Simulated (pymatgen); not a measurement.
# Neutron powder lines of CeCoSi₃

CeCoSi₃ (space group I4mm, No. 107), a = 4.096 Å and c = 9.464 Å (computed by DFT). What is shown is a simulation from the crystal structure: neutrons of 2.52 Å, from 10° to 120°, kinematic theory, B factors of 0.4 to 0.6 Å². Lines under 2 % of the strongest are left out.

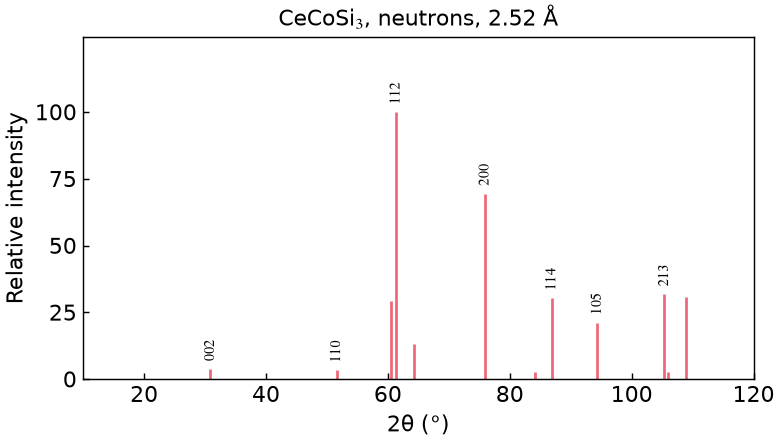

The highest line, (112), stands at 2θ = 61.33° (d = 2.470 Å). The next strongest, (200) at 75.93°, reaches 69 % of it. Towards low angles the pattern ends with (002) at 30.89°, from planes 4.732 Å apart. The lines (002) and (004) are orders of reflection by the same planes, stacked along the long c axis.

The nine strongest lines:

| 2θ (°) | d (Å) | hkl | planes | relative intensity |
| --- | --- | --- | --- | --- |
| 30.89 | 4.732 | 002 | 2 | 4 |
| 60.55 | 2.499 | 103 | 8 | 29 |
| 61.33 | 2.470 | 112 | 8 | 100 |
| 64.36 | 2.366 | 004 | 2 | 13 |
| 75.93 | 2.048 | 200 | 4 | 69 |
| 86.89 | 1.832 | 114 | 8 | 30 |
| 94.33 | 1.718 | 105 | 8 | 21 |
| 105.38 | 1.584 | 213 | 16 | 32 |
| 108.92 | 1.548 | 204 | 8 | 31 |

Measured cost: 1.2 s on 1 thread of Arm Neoverse V2, shared host (pymatgen, neutron powder pattern, CeCoSi3).
